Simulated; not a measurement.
## Charge state 0 of O_i (8-fold void) in Al2O3 (R-3c)

One charge state (0) of a self-interstitial in Al2O3 (R-3c), run in a cell of 80 host atoms with 1 O put in.

Calculated with an electronic-structure code; plane-wave PAW DFT, LDA; relaxation and single points of a defect supercell.

## Step 1: Starting point

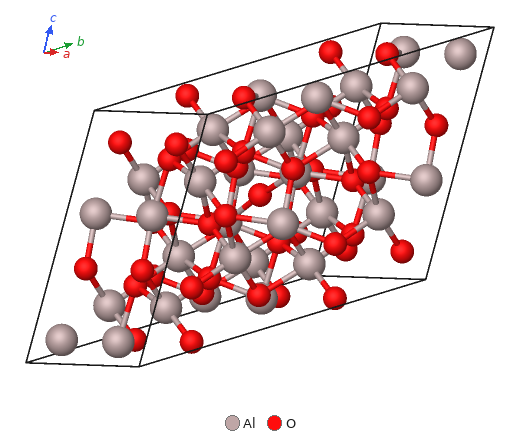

The starting structure, seen slightly off an axis (aluminium light grey, oxygen red). Bonds to atoms that aren't drawn are left out.

The cell holds 81 atoms: 32 Al and 49 O. Cell: a = 10.183 Å, b = 10.183 Å, c = 10.183 Å, α = 55.3°, β = 55.3°, γ = 55.3°. It derives from Al2O3 (space group R-3c). Nearest the centre at fractional (0.495, 0.496, 0.009): O81 at 0.00 Å, Al63 at 1.91 Å, Al12 at 1.91 Å, O47 at 1.91 Å, O10 at 1.91 Å, O59 at 1.97 Å, O28 at 1.97 Å, O75 at 2.02 Å.

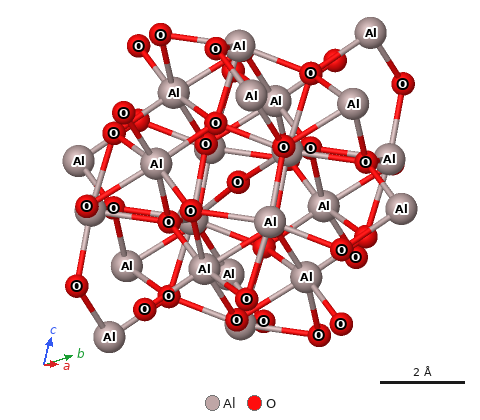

The atoms within 5 Å of the centre.

Coordinates:

```xyz
81
Lattice="4.7292 2.7304 8.5945 -4.7292 2.7304 8.5945 0.0000 -5.4609 8.5945" Properties=species:S:1:pos:R:3 pbc="T T T"
Al    0.0000    0.0000    8.3536
Al    0.0000    0.0000   10.9842
Al    0.0000    0.0000    1.9077
Al    0.0000    0.0000    4.5382
O     0.9181   -1.3652    5.3716
O     1.6414    0.1125    7.5202
O    -1.6414   -0.1125    5.3716
O     0.7232    1.4777    5.3716
O    -0.7232   -1.4777    7.5202
O    -0.9181    1.3652    7.5202
Al    0.0000   -2.7304   12.6508
Al    0.0000   -2.7304   15.2814
Al    0.0000   -2.7304    6.2049
Al    0.0000   -2.7304    8.8355
O     0.9181   -4.0956    9.6689
O     1.6414   -2.6179   11.8175
O    -1.6414   -2.8430    9.6689
O     0.7232   -1.2527    9.6689
O    -0.7232   -4.2082   11.8175
O    -0.9181   -1.3652   11.8175
Al   -2.3646    1.3652   12.6508
Al   -2.3646    1.3652   15.2814
Al   -2.3646    1.3652    6.2049
Al   -2.3646    1.3652    8.8355
O    -1.4465    0.0000    9.6689
O    -0.7232    1.4777   11.8175
O    -4.0060    1.2527    9.6689
O    -1.6414    2.8430    9.6689
O    -3.0879   -0.1125   11.8175
O    -3.2828    2.7304   11.8175
Al   -2.3646   -1.3652   16.9481
Al   -2.3646   -1.3652   19.5787
Al   -2.3646   -1.3652   10.5022
Al   -2.3646   -1.3652   13.1328
O    -1.4465   -2.7304   13.9661
O    -0.7232   -1.2527   16.1148
O    -4.0060   -1.4777   13.9661
O    -1.6414    0.1125   13.9661
O    -3.0879   -2.8430   16.1148
O    -3.2828    0.0000   16.1148
Al    2.3646    1.3652   12.6508
Al    2.3646    1.3652   15.2814
Al    2.3646    1.3652    6.2049
Al    2.3646    1.3652    8.8355
O     3.2828    0.0000    9.6689
O     4.0060    1.4777   11.8175
O     0.7232    1.2527    9.6689
O     3.0879    2.8430    9.6689
O     1.6414   -0.1125   11.8175
O     1.4465    2.7304   11.8175
Al    2.3646   -1.3652   16.9481
Al    2.3646   -1.3652   19.5787
Al    2.3646   -1.3652   10.5022
Al    2.3646   -1.3652   13.1328
O     3.2828   -2.7304   13.9661
O     4.0060   -1.2527   16.1148
O     0.7232   -1.4777   13.9661
O     3.0879    0.1125   13.9661
O     1.6414   -2.8430   16.1148
O     1.4465    0.0000   16.1148
Al    0.0000    2.7304   16.9481
Al    0.0000    2.7304   19.5787
Al    0.0000    2.7304   10.5022
Al    0.0000    2.7304   13.1328
O     0.9181    1.3652   13.9661
O     1.6414    2.8430   16.1148
O    -1.6414    2.6179   13.9661
O     0.7232    4.2082   13.9661
O    -0.7232    1.2527   16.1148
O    -0.9181    4.0956   16.1148
Al    0.0000    0.0000   21.2454
Al    0.0000    0.0000   23.8760
Al    0.0000    0.0000   14.7995
Al    0.0000    0.0000   17.4301
O     0.9181   -1.3652   18.2634
O     1.6414    0.1125   20.4120
O    -1.6414   -0.1125   18.2634
O     0.7232    1.4777   18.2634
O    -0.7232   -1.4777   20.4120
O    -0.9181    1.3652   20.4120
O    -0.0051    2.6548    8.5946
```

Screening for the image-charge correction: ε∞ = (3.25, 3.25, 3.21), ε0 = (9.37, 9.37, 11.31), computed on the host (DFPT, LDA).

The cell's shortest repeat is 9.5 Å.

The total moment is held at 2 μB.

## Step 2: Geometry, LDA

Each atom starts 0.03 Å or so off its site in a random direction. Forces are taken at one point at (¼, ¼, ¼). The moment is locked at 2 μB to get this spin state; other moments, where tried, are runs of their own.

The input, q0_M2.relax/input.yaml:

```yaml
crystal:
  lattice:
    - [2.36462082, 1.36521447, 4.29727071]
    - [-2.36462082, 1.36521447, 4.29727071]
    - [0.0, -2.73042893, 4.29727071]
  atoms:
    - { symbol: Al, position: [0.6479746, 0.6479746, 0.6479746] }
    - { symbol: Al, position: [0.8520254, 0.8520254, 0.8520254] }
    - { symbol: Al, position: [0.1479746, 0.1479746, 0.1479746] }
    - { symbol: Al, position: [0.3520254, 0.3520254, 0.3520254] }
    - { symbol: O, position: [0.44414136, 0.05585864, 0.75] }
    - { symbol: O, position: [0.94414136, 0.25, 0.55585864] }
    - { symbol: O, position: [0.05585864, 0.75, 0.44414136] }
    - { symbol: O, position: [0.75, 0.44414136, 0.05585864] }
    - { symbol: O, position: [0.25, 0.55585864, 0.94414136] }
    - { symbol: O, position: [0.55585864, 0.94414136, 0.25] }
  supercell: [2, 2, 2]
  defects:
    - { interstitial: { symbol: O, position: [0.494839, 0.495925, 0.009237] } }
basis:
  ecutwfc: 420
  xc_grid: 2
hamiltonian:
  xc: lda
kpoints:
  mp_grid: { grid: [1, 1, 1], shift: [0.25, 0.25, 0.25] }
magnetization:
  spin_polarized: true
  initial_magnetization: 2
  spin_locking: { lock_magnetization: hard }
scf:
  occupations: { method: fixed }
  max_iter: 80
output:
  forces: true
  charged_corrections: { epsilon: [3.25, 3.25, 3.21], static_epsilon: [9.37, 9.37, 11.31] }
relax:
  f_tol: 0.02
  max_steps: 80
  random_displacement: { amplitude: 0.03, seed: 3647 }
checkpoint:
  write: "../q0_M2.relax.run"
  compress: false
  write_wavefunctions: true
  write_every: 100000
```

Started as:

```bash
dft run input.yaml --threads 4 --pin off --max-ram 6594MiB --backend cpu --events-out ev --progress --plain --runs-dir out
```

Numbers of over 12 decimals in the logs are rounded to 6 here.

Log:

```text
[... repeated set-up lines and file paths are left out, and long positions are rounded to six places ...]
Engine: dft, aarch64-unknown-linux-gnu
Pseudopotentials: kind: paw
Pseudopotential: Al, paw, valence charge 3, recommended cutoff 420 eV (normal), Al.paw
Pseudopotential: O, paw, valence charge 6, recommended cutoff 420 eV (normal), O.paw
Functional definition: SPW92
  exchange = slater_x
  correlation = pw_c
Crystal: 81 atoms, lattice volume = 665.881 Å³
Basis set: ecut = 420 eV, 12965 PW (Γ), exchange–correlation on 144×144×144 points (8 copies of the dense FFT grid, shifted against one another)
Bands: 277, of which v1, the nominal top of the filled ones, is band 195 counted from 1 (194 counted from 0)
Symmetry: 1 space group operations
k-points: 1
Non-local potential: Al, projectors of the file, l = 0: 2, l = 1: 2, l = 2: 1
Non-local potential: O, projectors of the file, l = 0: 2, l = 1: 2, l = 2: 1
PAW form: soft (Blöchl's): semilocal exchange-correlation on the pseudo side does not see the compensation charge
PAW frozen core: Al, regenerated for the run's functional, and the local potential with it (the file was generated under x = pbe(κ = 0.804, μ = 0.219515), c = pbe(β = 0.066725))
PAW frozen core: O, regenerated for the run's functional, and the local potential with it (the file was generated under x = pbe(κ = 0.804, μ = 0.219515), c = pbe(β = 0.066725))
PAW one-centre angular grid: Al, 110 points (default); XC on 64 Gauss nodes
PAW one-centre angular grid: O, 110 points (default); XC on 64 Gauss nodes
Initial density: superposition of atomic densities (chi_scale 0.1, normalization cell, long waves kept (reshape's long-wave potential 0.18 eV rms))
Starting moments: Σ|m| = 2 μB on 81 of 81 sites
Initial wavefunctions: pseudopotential atomic-orbital guess
Functional: x = slater, c = lda
SCF iter   1: F=—  HF=-43773.889024 eV  |F-HF|=—  |Δ(HF+E_count)|=         —  Δρ=6.63e-2 (↑6.29e-2 ↓6.63e-2)  dr2=9.43e1  dr2_m=2.55e0  M=2.000 μB ∫|m|=2.059 μB  β_m=0.30  ethr=3.10e-3  ⟨swp⟩=5.0  Hψ=1678  notcnv=0  defer=158
preconditioner: auto → Resta (q_TF=auto, 2.496 Å⁻¹)  ε∞=3.3  [insulator: Δε(μ)=1.217 eV  Ē_g=18.578 eV  n_scr=174 (ndim 8)  ℏωp=28.4 eV  f_vac=0.000  ε∞_Penn≈3.3]
spin=Collinear: Resta preconditioning applied to the charge; magnetization (m = ρ↑ − ρ↓) channel mixes plain (no charge-response kernel on spin).
SCF iter   2: F=—  HF=-43750.529722 eV  |F-HF|=—  |Δ(HF+E_count)|=    2.34e1  Δρ=3.31e-2 (↑3.25e-2 ↓3.31e-2)  dr2=2.27e1  dr2_m=1.20e0  M=2.000 μB ∫|m|=2.046 μB  β_m=0.43  ethr=3.10e-3  ⟨swp⟩=2.0  Hψ=943  notcnv=0  defer=160
SCF iter   3: F=—  HF=-43743.706081 eV  |F-HF|=—  |Δ(HF+E_count)|=    6.82e0  Δρ=1.40e-2 (↑1.36e-2 ↓1.40e-2)  dr2=2.06e0  dr2_m=2.13e-1  M=2.000 μB ∫|m|=2.057 μB  β_m=0.67  ethr=3.10e-3  ⟨swp⟩=2.0  Hψ=866  notcnv=0  defer=159
SCF iter   4: F=—  HF=-43743.129099 eV  |F-HF|=—  |Δ(HF+E_count)|=   5.77e-1  Δρ=3.62e-3 (↑3.04e-3 ↓3.62e-3)  dr2=2.17e-1  dr2_m=3.81e-3  M=2.000 μB ∫|m|=2.080 μB  β_m=0.56  ethr=5.28e-4  ⟨swp⟩=2.5  Hψ=877  notcnv=0  defer=160
SCF iter   5: F=—  HF=-43743.077691 eV  |F-HF|=—  |Δ(HF+E_count)|=   5.14e-2  Δρ=6.51e-4 (↑6.41e-4 ↓6.51e-4)  dr2=5.77e-3  dr2_m=1.50e-4  M=2.000 μB ∫|m|=2.085 μB  β_m=0.75  ethr=5.57e-5  ⟨swp⟩=2.5  Hψ=966  notcnv=0  defer=160
SCF iter   6: F=—  HF=-43743.078388 eV  |F-HF|=—  |Δ(HF+E_count)|=   6.97e-4  Δρ=2.35e-4 (↑2.10e-4 ↓2.35e-4)  dr2=7.40e-4  dr2_m=2.52e-5  M=2.000 μB ∫|m|=2.086 μB  β_m=0.86  ethr=1.48e-6  ⟨swp⟩=3.0  Hψ=791  notcnv=0  defer=160
SCF iter   7: F=—  HF=-43743.078494 eV  |F-HF|=—  |Δ(HF+E_count)|=   1.06e-4  Δρ=1.11e-4 (↑1.08e-4 ↓1.11e-4)  dr2=2.29e-4  dr2_m=1.57e-6  M=2.000 μB ∫|m|=2.087 μB  β_m=0.72  ethr=1.90e-7  ⟨swp⟩=2.0  Hψ=792  notcnv=0  defer=160
SCF iter   8: F=-43743.078436 eV  HF=-43743.078439 eV  |F-HF|=2.81e-6  |Δ(HF+E_count)|=   5.47e-5  Δρ=2.07e-5 (↑2.01e-5 ↓2.07e-5)  dr2=9.52e-6  dr2_m=1.89e-7  M=2.000 μB ∫|m|=2.087 μB  ethr=2.56e-9  ⟨swp⟩=2.0  Hψ=1729  notcnv=0
SCF 1 converged in 8 iterations: F = -43743.078436 eV  dr2 = 9.52e-6
  greatest PAW one-centre occupation: 0.908 electrons in one spin orbital (limit 2), on the O atom at site 80 (counted from 0), in its partial waves of l = 0
relax step   1: F+E_penalty+E_count = -43743.07843613 eV  Δ(F+E_penalty+E_count) = +0.000e0 eV  max|allowed force component| = 3.857e0 eV/Å  Δτ_max = 0.0000 Å  (8 SCF iters, dr2 threshold 1.00e-5 eV, accepted)
[... the SCF cycles and remarks between the steps are left out from here to the last step ...]
relax step   2: F+E_penalty+E_count = -43745.05749836 eV  Δ(F+E_penalty+E_count) = -1.979e0 eV  max|allowed force component| = 1.787e0 eV/Å  Δτ_max = 0.1015 Å  (6 SCF iters, dr2 threshold 1.00e-4 eV, accepted)
relax step   3: F+E_penalty+E_count = -43745.68554234 eV  Δ(F+E_penalty+E_count) = -6.280e-1 eV  max|allowed force component| = 7.664e-1 eV/Å  Δτ_max = 0.1088 Å  (6 SCF iters, dr2 threshold 1.00e-4 eV, accepted)
relax step   4: F+E_penalty+E_count = -43745.77256544 eV  Δ(F+E_penalty+E_count) = -8.702e-2 eV  max|allowed force component| = 8.355e-2 eV/Å  Δτ_max = 0.0374 Å  (5 SCF iters, dr2 threshold 1.00e-4 eV, accepted)
relax step   5: F+E_penalty+E_count = -43745.77374859 eV  Δ(F+E_penalty+E_count) = -1.183e-3 eV  max|allowed force component| = 1.134e-2 eV/Å  Δτ_max = 0.0053 Å  (5 SCF iters, dr2 threshold 4.36e-7 eV, accepted)
iter 1 solved again at ethr=7.62e-11 eV; its pass at ethr=3.10e-3 eV (dr2=2.97e-7 eV) is discarded
SCF iter   1: F=—  HF=-43745.773749 eV  |F-HF|=—  |Δ(HF+E_count)|=         —  Δρ=4.14e-6 (↑3.93e-6 ↓4.14e-6)  dr2=2.98e-7  dr2_m=8.88e-9  M=2.000 μB ∫|m|=2.118 μB  β_m=0.30  ethr=7.62e-11  ⟨swp⟩=1.0  Hψ=1258  notcnv=0  defer=154
SCF iter   2: F=-43745.773749 eV  HF=-43745.773749 eV  |F-HF|=4.15e-8  |Δ(HF+E_count)|=   4.84e-8  Δρ=2.32e-6 (↑2.32e-6 ↓2.27e-6)  dr2=9.82e-8  dr2_m=4.41e-9  M=2.000 μB ∫|m|=2.118 μB  ethr=2.56e-11  ⟨swp⟩=2.0  Hψ=1489  notcnv=0
SCF 6 converged in 2 iterations: F = -43745.773749 eV  dr2 = 9.82e-8
relax step   6: F+E_penalty+E_count = -43745.77374869 eV  Δ(F+E_penalty+E_count) = -9.859e-8 eV  max|allowed force component| = 1.127e-2 eV/Å  Δτ_max = 0.0000 Å  (2 SCF iters, accepted)
NSCF: frozen V_eff on 1 k-points
the band table was solved once a step of the walk had ended and its energy, with any forces and stress, was formed, with the checks that follow a solve (2860 applications of the Hamiltonian). They found nothing against the state; [...]
SCF converged after 2 iterations
Magnetization: 2.0000 μB (196.0000 up, 194.0000 down)
Absolute magnetization: 2.1191 μB (∫|ρ↑−ρ↓|, with the PAW one-centre terms)
Spin contamination: 0.0043 ħ² per cell (⟨S²⟩ above its minimum at these occupations)
Per-site moments (μB) at R_I (Å): [(-0.000334502, 0.756575), (0.000816717, 0.754559), (1.2760925677185196e-6, 0.759562), [... 78 left out ...]
Free energy (F): -43745.773749 eV
Harris-Foulkes:  -43745.773749 eV  (|F-HF|=4.15e-8)
Internal energy: -43745.773749 eV  (E = F + TS)
E sigma→0 (E₀):  -43745.773749 eV
Fermi energy:    8.798778 (↑ 8.565323, ↓ 8.798778) eV
--- Per-component energies (eV) ---
  E_band       = 555.780208
  E_kinetic    = 9631.702792
  E_local      = -15895.356683  (includes V_loc(G=0)·N_el)
  E_nonlocal   = 2768.902970
  E_hartree    = 5836.396464
  E_xc         = -4916.761741
  E_vxc        = -5643.911961  (∫ρ·V_xc dr)
  E_paw        = -21437.145782  (= ΣΔE_a)
  E_vpaw       = -1978.475691  (= ΣTr[D̂ρ^β])
  E_aug_tail   = 0.126720  (compensation charges beyond the density's cutoff)
  E_ewald      = -19740.170569
  E_core_change = 6.532082  (= ΣΔE_core)
  E_smearing   = -0.000000  (= −TS)
  E_closure    = -0.000000  (closes the sum)
  Σ components = -43745.773749   (vs F -43745.773749, Δ=0.00e0)
--- Forces (eV/Å), atoms counted from 1 ---
  atom   1  Al    -0.00220016     0.00329741    -0.00538776
  atom   2  Al     0.00094068    -0.00012119    -0.00350776
  [... 7 atoms left out ...]
  atom  10  O     -0.00399212    -0.00295987     0.00060678
  [... 1 atom left out ...]
  atom  12  Al    -0.00305449    -0.00084699    -0.01126557
  [... 15 atoms left out ...]
  atom  28  O      0.00295476    -0.00074727     0.00329704
  [... 7 atoms left out ...]
  atom  36  O      0.00253171     0.00093780     0.00232986
  [... 10 atoms left out ...]
  atom  47  O     -0.00128502    -0.00258413     0.00657146
  [... 11 atoms left out ...]
  atom  59  O     -0.00279839     0.00319503     0.00033166
  [... 3 atoms left out ...]
  atom  63  Al     0.00340527     0.00925531     0.00449892
  [... 11 atoms left out ...]
  atom  75  O     -0.00111616     0.00184532    -0.00026944
  [... 5 atoms left out ...]
  atom  81  O      0.00086079    -0.00055560    -0.00644382
  max |Σ_I F_I| component: 4.00e-5 eV/Å
--- Band table (eV) ---
  k-point 0 ↑: bands = ["-11.6750", "-11.0298", "-10.6259", "-10.3293", [... 269 left out ...] "21.0357", "21.1211", "21.1218", "21.1642"]
  k-point 0 ↓: bands = ["-11.4086", "-10.8424", "-10.4061", "-10.2872", [... 269 left out ...] "21.0464", "21.1370", "21.1377", "21.1709"]
--- Relaxed structure (6 steps of the walk, 6 accepted, 0 SCFs on fresh bases) ---
  F+E_penalty+E_count = -43745.77374869 eV   max|allowed force component| = 1.127e-2 eV/Å
  atoms:
    - { symbol: Al, position: [0.322995, 0.320247, 0.330459] }
    - { symbol: Al, position: [0.425925, 0.425299, 0.429838] }
    [... 7 atoms left out ...]
    - { symbol: O, position: [0.260583, 0.466220, 0.140677] }
    [... 1 atom left out ...]
    - { symbol: Al, position: [0.427822, 0.428073, 0.928291] }
    [... 15 atoms left out ...]
    - { symbol: O, position: [0.359297, 0.739684, 0.034308] }
    [... 7 atoms left out ...]
    - { symbol: O, position: [0.465816, 0.640559, 0.760997] }
    [... 10 atoms left out ...]
    - { symbol: O, position: [0.533752, 0.359672, 0.239809] }
    [... 11 atoms left out ...]
    - { symbol: O, position: [0.640190, 0.260756, 0.966449] }
    [... 3 atoms left out ...]
    - { symbol: Al, position: [0.571868, 0.572329, 0.072641] }
    [... 11 atoms left out ...]
    - { symbol: O, position: [0.739200, 0.534092, 0.859924] }
    [... 5 atoms left out ...]
    - { symbol: O, position: [0.499938, 0.500317, 0.000425] }
```

Wall time 72 s (4 threads of Arm Neoverse V2, shared host); peak memory 2.2 GiB; 4.7 min of CPU time.

The steps of the relaxation:

| step | energy less that of the first step (eV) | largest force component (eV/Å) |
| --- | --- | --- |
| 1 | 0.0000 | 3.8571 |
| 2 | -1.9791 | 1.7866 |
| 3 | -2.6071 | 0.7664 |
| 4 | -2.6941 | 0.0836 |
| 5 | -2.6953 | 0.0113 |
| 6 | -2.6953 | 0.0113 |

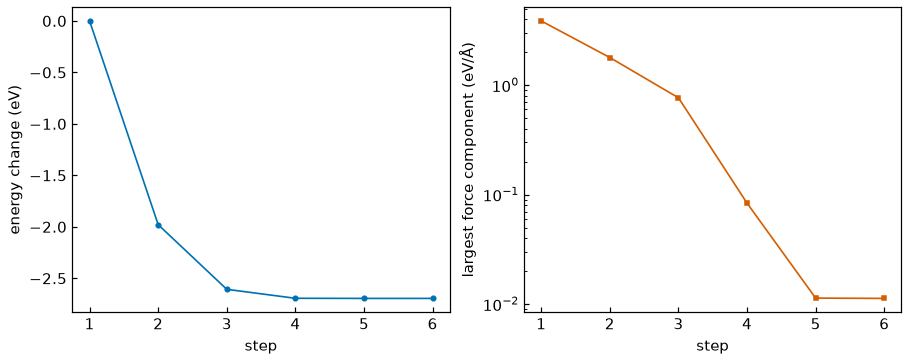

Energy and largest force along the relaxation.

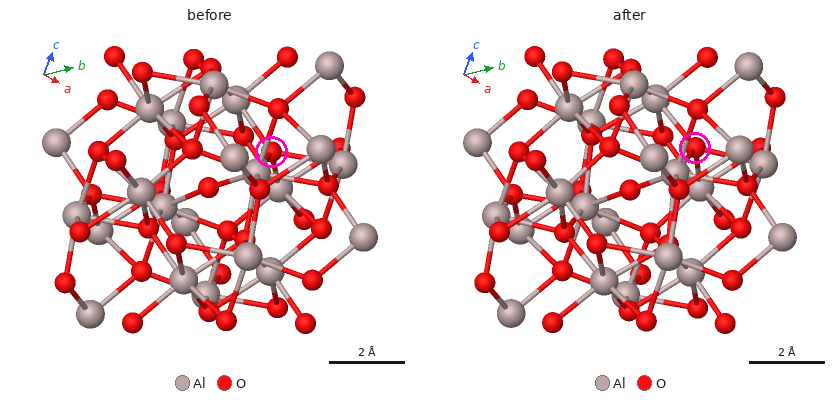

Before and after: the atoms that start within 5 Å of the centre. O28, which moves most, is ringed if it is among them.

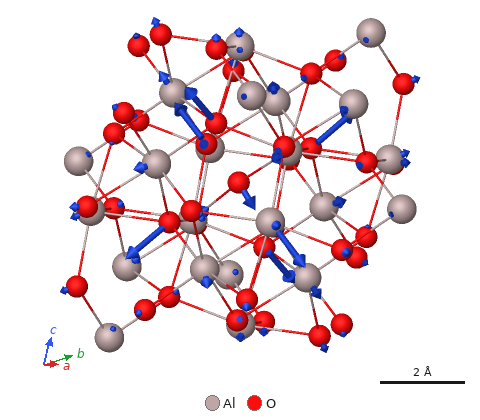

Displacements in the relaxation from the typed sites near the centre, exaggerated, the mean shift taken out; the longest in the cell stands for 0.17 Å.

The atoms that moved most (Å, from the sites as typed, ahead of the random displacement, the mean shift of all atoms taken out):

| atom | dx | dy | dz | length |
| --- | --- | --- | --- | --- |
| O28 | -0.156 | -0.029 | 0.068 | 0.173 |
| O47 | 0.102 | -0.122 | 0.068 | 0.172 |
| O59 | 0.155 | 0.026 | -0.068 | 0.171 |
| O10 | -0.053 | -0.148 | -0.068 | 0.171 |
| O36 | -0.102 | 0.119 | -0.068 | 0.171 |
| O75 | 0.053 | 0.147 | 0.068 | 0.170 |
| O81 | 0.005 | 0.075 | 0.003 | 0.075 |
| Al1 | 0.015 | -0.047 | 0.012 | 0.051 |

The largest force component ends at 0.0113 eV/Å, within the tolerance of 0.02 eV/Å. The energy fell by 2.70 eV, counted from the randomly displaced start.

Neighbours of O81 at the end:

| atom | distance (Å) |
| --- | --- |
| Al63 | 1.858 |
| Al12 | 1.861 |
| O75 | 2.128 |
| O47 | 2.130 |
| O28 | 2.130 |
| O10 | 2.131 |
| O36 | 2.132 |
| O59 | 2.132 |

(Continued in part 2 of 2.)

[Logs are printed without paths, hosts, clocks, repeated set-up lines and the standing remarks that a program may print on its own settings, such as how far it seeks lower states.]

[Hosts, paths, dates, database ids (printed as entryN), source tags and the programs' standing remarks are cut or masked in the printed files.]

[A defect's name tells the site on which it was built; relaxed atoms can leave that site.]

[For some hosts the program warned that the k-mesh of the response run may be too coarse for force constants and the static dielectric constant; such warnings are not shown here.]
